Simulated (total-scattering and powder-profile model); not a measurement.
# Preferred orientation in the powder pattern of ZnAg

ZnAg, orthorhombic, space group Cmmm (No. 65), a = 3.102 Å, b = 4.599 Å and c = 4.429 Å (computed by DFT). The lines were simulated for Cu Kα₁ and Kα₂ radiation, once for crystallites that point in all directions alike and once for a sample with a preferred orientation. Lines that stand closer than their width are drawn as one, and each pattern is scaled to its own strongest.

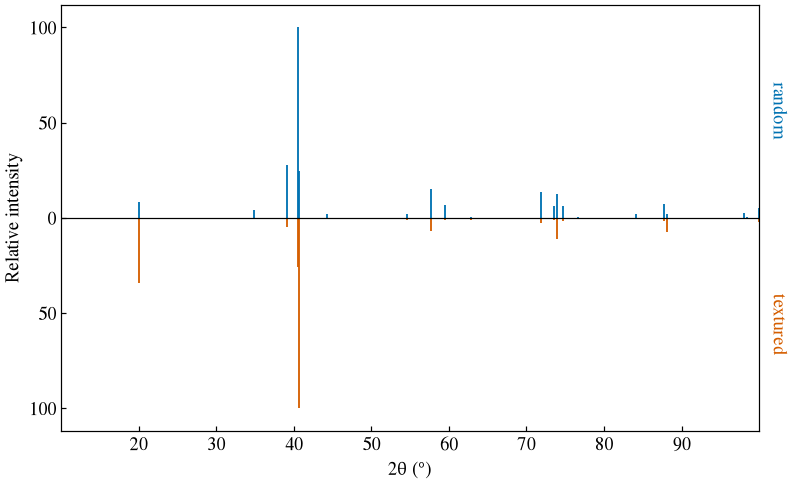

The clearest sign is the peak at 40.7°, (002): 25 % of the strongest in the random powder, 100 % in the textured one. The texture follows the March–Dollase function with parameter 0.5, under 1: crystallites lie mostly with (001) planes parallel to the sample's surface, as plates do, and reflections of planes near to them gain. All lines stay in place. Only the intensities mislead, for instance when they are used to find atomic positions or phase fractions. Whether ZnAg takes this structure at room conditions isn't tested here.
